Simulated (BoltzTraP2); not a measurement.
# CdSe: S against the chemical potential

Cadmoselite (CdSe) in the hexagonal space group P6₃mc, a = 4.300 Å and c = 7.020 Å. Bands from the unnamed code with PBEsol, interpolated and summed by BoltzTraP2 with a constant relaxation time.

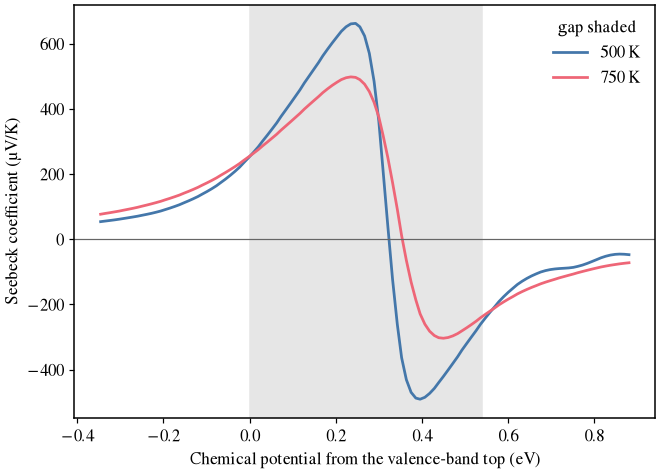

At 500 K S reaches 662 µV/K on the hole side of the gap and −491 µV/K on the electron side. It passes through zero at 0.32 eV, where the parts of holes and electrons cancel. The rule of Goldsmid and Sharp, E_g ≈ 2e|S|T at the largest |S|, gives 0.66 eV; the gap of these bands is 0.54 eV. The rule is rough where one side conducts better than the other, as here. PBEsol tends to make gaps too small, and the peaks with them. Spin–orbit coupling is left out; it would split the bands at the edges, which can change the curves for holes most.

Unless a measurement is named, the values are calculated.

Wall times in the study that this comes from, which may hold more runs than are used here (PBEsol, CdSe, 4 atoms), all on 4 threads of Arm Neoverse V2, shared host:

| program | run | k-mesh | cutoff | dense mesh | wall time |
| --- | --- | --- | --- | --- | --- |
| unnamed code | relaxation of atoms | 9×9×6 | 420 eV | – | 23 s |
| unnamed code | SCF, dense-mesh levels and bands, from a saved state | 9×9×6 | 420 eV | 18×18×8 | 24 s |
| BoltzTraP2 | BoltzTraP2 interpolation and integration | – | – | 18×18×8 | 3.6 s |
